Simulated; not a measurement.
# Relaxation around Na on the Ge site in Ge₃N₄

Na on the Ge site in Ge₃N₄, a crystal with space group P6₃/m: charge state +1, in a supercell of 56 atoms. The atoms were relaxed with PBEsol.

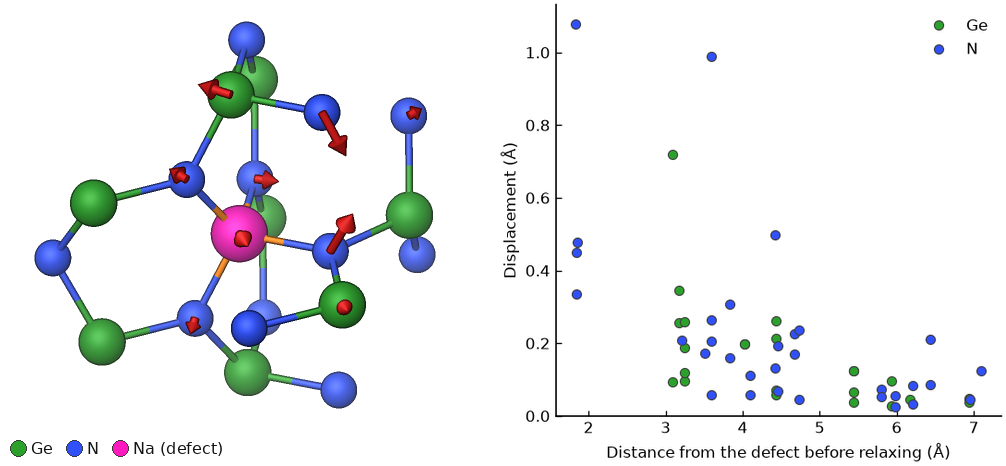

Left: the surroundings of the defect before relaxing, with arrows that show the displacements. Right: how far each other atom moves.

The nearest neighbours of the Na atom are four N. Their distance from it grows from 1.84 to 2.18 Å on average. They don't all do so alike: afterwards they lie between 2.09 and 2.27 Å away. Most of their motion is sideways. Na itself leaves the site's centre by 0.47 Å. The largest displacement of another atom is 1.08 Å; beyond 4.0 Å, half the shortest distance between a defect and its periodic image, no atom moves by more than 0.50 Å.

Run time: 7.2 min on 4 threads of Arm Neoverse V1, shared host (relaxation of atoms, PBEsol, NaGe23N32, 56 atoms, charge +1, k-mesh 1×1×1, cutoff 420 eV).
